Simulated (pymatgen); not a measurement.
# X-ray powder lines of MoPO₅

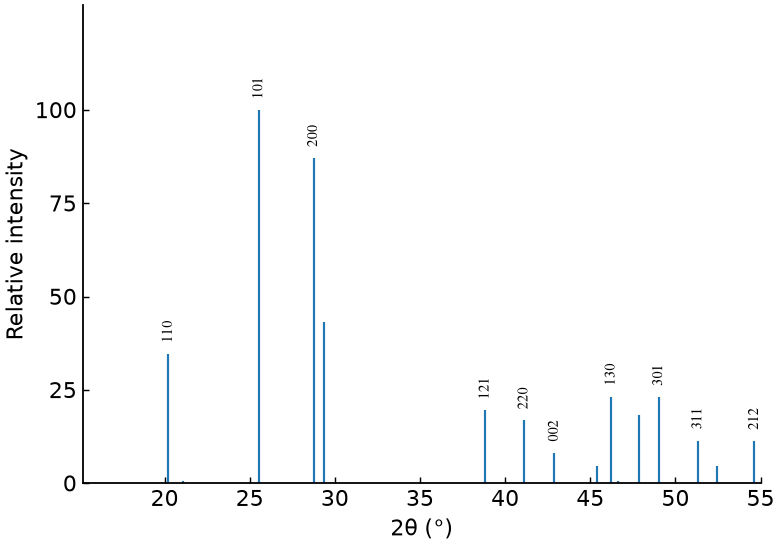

MoPO₅, tetragonal, space group P4/n (No. 85), a = 6.206 Å and c = 4.214 Å (computed by DFT). The X-ray powder pattern was calculated from the crystal structure from 5° to 55° for Cu Kα₁ radiation (1.5406 Å) (kinematic theory, neutral, spherical atoms, B factors of 0.5 to 0.7 Å²). Lines under 0.5 % of the strongest are left out.

The strongest line is (101) at 2θ = 25.53°, which by Bragg's law belongs to a spacing of 3.486 Å. The next strongest, (200) at 28.75°, reaches 87 % of it. Beyond 39° no line exceeds 24 %; atomic scattering factors for X-rays fall with angle. Towards low angles the pattern ends with (110) at 20.22°, from planes 4.388 Å apart.

The nine strongest lines:

| 2θ (°) | d (Å) | hkl | planes | relative intensity |
| --- | --- | --- | --- | --- |
| 20.22 | 4.388 | 110 | 4 | 35 |
| 25.53 | 3.486 | 101 | 8 | 100 |
| 28.75 | 3.103 | 200 | 4 | 87 |
| 29.36 | 3.040 | 111 | 8 | 43 |
| 38.82 | 2.318 | 121 | 16 | 20 |
| 41.10 | 2.194 | 220 | 4 | 17 |
| 46.22 | 1.963 | 130 | 8 | 23 |
| 47.85 | 1.899 | 112 | 8 | 18 |
| 49.01 | 1.857 | 301 | 8 | 23 |

Run time: 1.6 s on 1 thread of Arm Neoverse V1, shared host (pymatgen, X-ray powder pattern, MoPO5).
